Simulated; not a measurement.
**C2H5FGa radical: inputs that go wrong**

3 inputs were typed for C2H5FGa radical. Each is run as it stands; the log then has to tell whether the result can be used.

Computed with an electronic-structure code, Gaussian basis. Level: the settings change from run to run.

## (1) The relaxed structure

The geometry comes from an earlier relaxation with PBE0-D4 in a triple-zeta def2 set; it is a stationary point, not always the lowest conformer.

SMILES `[CH2][Ga]([CH3])[F]`, 9 atoms, charge 0, spin multiplicity 2.

Atoms are counted from 1 here; the program's logs count them from 0.

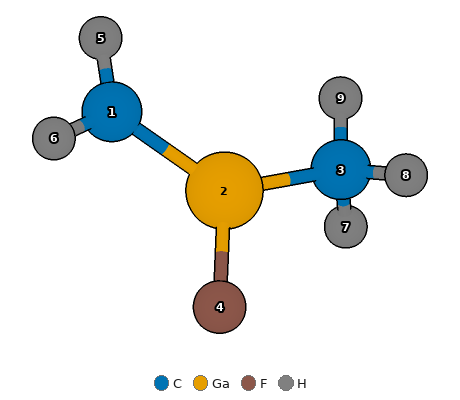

The geometry (carbon blue, gallium amber, fluorine brown, hydrogen grey); atoms are numbered from 1 in the order of the file.

## (2) Input 1

The input, in.yaml:

```yaml
crystal:
  periodic: [false, false, false]
  atoms:
    - {symbol: C, position_ang: [-2.521004, 3.576645, -0.107790]}
    - {symbol: Ga, position_ang: [-1.031931, -0.355018, 0.393853]}
    - {symbol: C, position_ang: [2.774249, -2.199495, -0.303218]}
    - {symbol: F, position_ang: [-3.742661, -2.776768, 1.795208]}
    - {symbol: H, position_ang: [-1.214260, 5.395736, -0.940897]}
    - {symbol: H, position_ang: [-4.777409, 4.145718, 0.434518]}
    - {symbol: H, position_ang: [2.506553, -4.051564, -1.809596]}
    - {symbol: H, position_ang: [3.635554, -3.069050, 1.764391]}
    - {symbol: H, position_ang: [4.370886, -0.666183, -1.226445]}
basis:
  gaussian: {orbitals: cc-pVTZ}
magnetization: {spin_polarized: true, initial_magnetization: 3}
hamiltonian: {xc: {name: B97M-V}}
scf: {lower_state_search: off}
output: {forces: true}
```

Run with:

```console
dft run in.yaml --threads 4 --pin off --events-out ev --progress --plain --max-ram 10444MiB
```

Standard output, shortened:

```text
Functional definition: B97M-V
  name "B97M-V"
  cite "Mardirossian & Head-Gordon, J. Chem. Phys. 142, 074111 (2015) doi:10.1063/1.4907719"
  cite "Becke, J. Chem. Phys. 107, 8554 (1997) doi:10.1063/1.475007"
  cite "Vydrov & Van Voorhis, J. Chem. Phys. 133, 244103 (2010) doi:10.1063/1.3521275"
  # Of w^i u^j: cxij and so on, Table III.
[...]
  gx(w, u) = cx00 + cx01*u + cx02*u^2 + (cx10 + cx11*u)*w
  gss(w, u) = css00 + css02*u^2 + css10*w + (css32*w^3 + css42*w^4)*u^2
  gos(w, u) = cos00 + cos01*u + cos03*u^3 + cos10*w + cos32*w^3*u^2
[...]
      + integral(e_c_pw_mod_opposite_spin*gos(b97_w_opposite, b97_u_opposite)) + vv10(b, c)
[...]
1137 factors; their error is unknown
[...]
mean field -57212.74955917 eV, -2102.5297661049 hartree, gradient 2.9e-6 eV, S^2 5.970161; 0 other end points of the search recorded, 0 dependent functions left out
[...]
reference -57212.74967568 eV, -2102.5297703868 hartree; 30, 27 occupied and 173, 176 virtual orbitals, 1137 factors
Total energy: -57212.74967568 eV, -2102.5297703868 hartree
Atom 0 at    -2.521004     3.576645    -0.107790 Å, force     0.093887     0.659738    -0.187660 eV/Å
Atom 1 at    -1.031931    -0.355018     0.393853 Å, force    -0.188632    -0.437447     0.162861 eV/Å
Atom 2 at     2.774249    -2.199495    -0.303218 Å, force     0.648734    -0.344836    -0.108855 eV/Å
Atom 3 at    -3.742661    -2.776768     1.795208 Å, force     0.397379     0.389825    -0.213866 eV/Å
Atom 4 at    -1.214260     5.395736    -0.940897 Å, force    -0.519977    -0.648032     0.313196 eV/Å
Atom 5 at    -4.777409     4.145718     0.434518 Å, force     0.467626    -0.099568    -0.116820 eV/Å
Atom 6 at     2.506553    -4.051564    -1.809596 Å, force     0.077604     0.706755     0.563593 eV/Å
Atom 7 at     3.635554    -3.069050     1.764391 Å, force    -0.343223     0.340757    -0.767473 eV/Å
Atom 8 at     4.370886    -0.666183    -1.226445 Å, force    -0.633398    -0.567192     0.355023 eV/Å
Dipole moment:    -0.479180     1.665637    -0.260213 e Å
Checks for a lower state left out: stability, starts, cluster_reference, orbital_swaps, neighbouring_geometries, increment
```

It took 3.5 s on 4 threads of AMD EPYC 9R45, shared host.

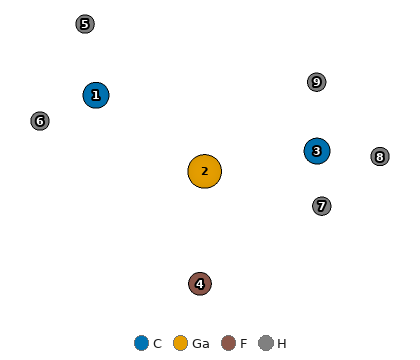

The geometry of this input.

What is wrong: It ended without an error, which proves nothing about the input. The geometry is stretched to more than twice its size. The shortest distance is 2.39 Å (C1–H6), against 1.09 Å in the relaxed molecule. It also asks for charge 0 and multiplicity 4, another species or state than the molecule above. Its energy is no property of the relaxed molecule. Fix: use the relaxed coordinates, and set charge and spin to those of the species named.

## (3) Input 2

The input, in.yaml:

```yaml
crystal:
  periodic: [false, false, false]
  atoms:
    - {symbol: C, position_ang: [-1.145911, 1.625748, -0.048996]}
    - {symbol: Ga, position_ang: [-0.469060, -0.161372, 0.179024]}
    - {symbol: C, position_ang: [1.261022, -0.999770, -0.137827]}
    - {symbol: F, position_ang: [-1.701209, -1.262167, 0.816004]}
    - {symbol: H, position_ang: [-0.551936, 2.452607, -0.427680]}
    - {symbol: H, position_ang: [-2.171549, 1.884417, 0.197508]}
    - {symbol: H, position_ang: [1.139342, -1.841620, -0.822544]}
    - {symbol: H, position_ang: [1.652524, -1.395023, 0.801996]}
    - {symbol: H, position_ang: [1.986766, -0.302810, -0.557475]}
basis:
  gaussian: {orbitals: cc-pVDZ, final_grid: {core_spheres: 20, valence_spheres: 16, degree: 47}}
total_charge: 1
hamiltonian: {xc: {name: PBE1PBE}}
```

The command is unchanged.

Standard output:

```text
Error: YAML parse error: error: line 16 column 19: hamiltonian.xc: no functional is named "PBE1PBE"; the names, which are not case-sensitive, are SVWN5, SPW92, PBE, PBE0, PBEsol, revPBE, revPBE0, RPBE, rPW86-PBE, HSE06, wPBEh, LC-wPBE, HISS, HF, BLYP, B3LYP, B3LYP5, BHLYP, CAM-B3LYP, r2SCAN, r2SCANh, r2SCAN0, r2SCAN50, B97, wB97, wB97X, wB97X-V, B97M-V, wB97M-V, B2PLYP, B2GP-PLYP, PBE0-DH, PBE-QIDH
  --> <input>:16:19
   |
14 |   gaussian: {orbitals: cc-pVDZ, final_grid: {core_spheres: 20, valence_spheres: 16,…
15 | total_charge: 1
16 | hamiltonian: {xc: {name: PBE1PBE}}
   |                   ^ hamiltonian.xc: no functional is named "PBE1PBE"; the names, which are not case-sensitive, are SVWN5, SPW92, PBE, PBE0, PBEsol, revPBE, revPBE0, RPBE, rPW86-PBE, HSE06, wPBEh, LC-wPBE, HISS, HF, BLYP, B3LYP, B3LYP5, BHLYP, CAM-B3LYP, r2SCAN, r2SCANh, r2SCAN0, r2SCAN50, B97, wB97, wB97X, wB97X-V, B97M-V, wB97M-V, B2PLYP, B2GP-PLYP, PBE0-DH, PBE-QIDH
```

Run time: 0.05 s. Hardware: 4 threads of AMD EPYC 9R45, shared host.

Diagnosis: Refused before any calculation. The method's name isn't one that the program takes here. It also asks for charge 1 and multiplicity 1, another species or state than the molecule above. Fix: name a functional that the program knows, and set charge and spin to those of the species named.

## (4) Input 3

The input, in.yaml:

```yaml
crystal:
  periodic: [false, false, false]
  atoms:
    - {symbol: C, position_ang: [-1.145911, 1.625748, -0.048996]}
    - {symbol: Ga, position_ang: [-0.469060, -0.161372, 0.179024]}
    - {symbol: C, position_ang: [1.261022, -0.999770, -0.137827]}
    - {symbol: F, position_ang: [-1.701209, -1.262167, 0.816004]}
    - {symbol: H, position_ang: [-0.551936, 2.452607, -0.427680]}
    - {symbol: H, position_ang: [-2.171549, 1.884417, 0.197508]}
    - {symbol: H, position_ang: [1.139342, -1.841620, -0.822544]}
    - {symbol: H, position_ang: [1.652524, -1.395023, 0.801996]}
    - {symbol: H, position_ang: [-1.095911, 1.625748, 0.251004]}
basis:
  gaussian: {orbitals: cc-pVTZ-DK, fitting: {mean_field: def2-universal-jkfit}}
magnetization: {spin_polarized: true, initial_magnetization: 1}
hamiltonian: {xc: {name: PBE-QIDH}}
accuracy: high
output: {forces: true}
```

Launched as before.

Standard output, shortened:

```text
Functional definition: PBE-QIDH
  name "PBE-QIDH"
  cite "Brémond, Sancho-García, Pérez-Jiménez & Adamo, J. Chem. Phys. 141, 031101 (2014) doi:10.1063/1.4890314"
  cite "Perdew, Burke & Ernzerhof, Phys. Rev. Lett. 77, 3865 (1996) doi:10.1103/PhysRevLett.77.3865"
[...]
583 factors; integrals over basis functions are off by at most 9.4e-1 eV
[...]
mean field -57649.79920324 eV, -2118.5910442817 hartree, gradient 9.4e-8 eV, S^2 0.757062; 0 other end points of the search recorded, 0 dependent functions left out
12 core orbitals not correlated: weight in the atoms' cores, before any rotation towards them, 0.999 or more for the frozen orbitals, at most 0.000 for the correlated occupied ones
reference -57649.79920460 eV, -2118.5910443317 hartree; 17, 16 occupied and 174, 175 virtual orbitals, 583 factors
second order -23.07988318 eV of doubles, -0.00000000 eV of singles
[...]
Total energy: -57657.49249900 eV, -2118.8737676860 hartree
Relativity: scalar
Atom 0 at    -1.145911     1.625748    -0.048996 Å, force  -103.004801    -0.579120  -602.958921 eV/Å
Atom 1 at    -0.469060    -0.161372     0.179024 Å, force    -0.597525     0.496458    -1.557630 eV/Å
Atom 2 at     1.261022    -0.999770    -0.137827 Å, force    -1.451923    -0.916258     1.019348 eV/Å
Atom 3 at    -1.701209    -1.262167     0.816004 Å, force     0.476374     0.311155    -0.005529 eV/Å
Atom 4 at    -0.551936     2.452607    -0.427680 Å, force    -1.032785    -1.353599    -0.053396 eV/Å
Atom 5 at    -2.171549     1.884417     0.197508 Å, force     0.574423    -0.491988    -1.982146 eV/Å
Atom 6 at     1.139342    -1.841620    -0.822544 Å, force     0.448967     0.380039    -0.276480 eV/Å
Atom 7 at     1.652524    -1.395023     0.801996 Å, force     0.568513     0.323853    -0.284827 eV/Å
Atom 8 at    -1.095911     1.625748     0.251004 Å, force   104.018757     1.829461   606.099582 eV/Å
Dipole moment:     0.386618     0.236982     0.027014 e Å
```

Run time: 8.5 s. Hardware: 4 threads of AMD EPYC 9R45, shared host; peak memory 0.98 GiB.

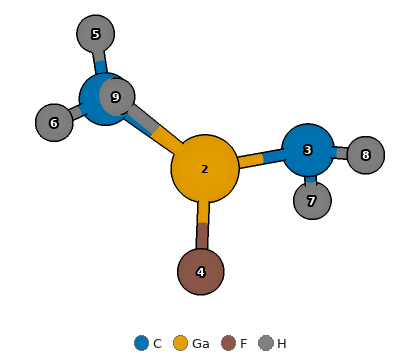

The geometry of this input.

Diagnosis: The run converged, but a converged run isn't a right one. One atom was put on top of another. The shortest distance is 0.30 Å (C1–H9), against 1.09 Å in the relaxed molecule. Its energy is no property of the relaxed molecule. Cure: restore the atom's position.

## (5) How the tries ended

| input | level | ended | cause | time |
| --- | --- | --- | --- | --- |
| 1 | B97M-V/cc-pVTZ | converged | the geometry is stretched to more than twice its size | 3.5 s |
| 2 | PBE1PBE/cc-pVDZ | refused | the method's name isn't one that the program takes here | 0.05 s |
| 3 | PBE-QIDH/cc-pVTZ-DK | converged | one atom was put on top of another | 8.5 s |

**Reading.** 2 converged, 1 refused. A refusal costs next to no computing time. The dangerous case is the input that converges on a wrong geometry, charge, spin, basis or grid: often only a look at the input shows it.
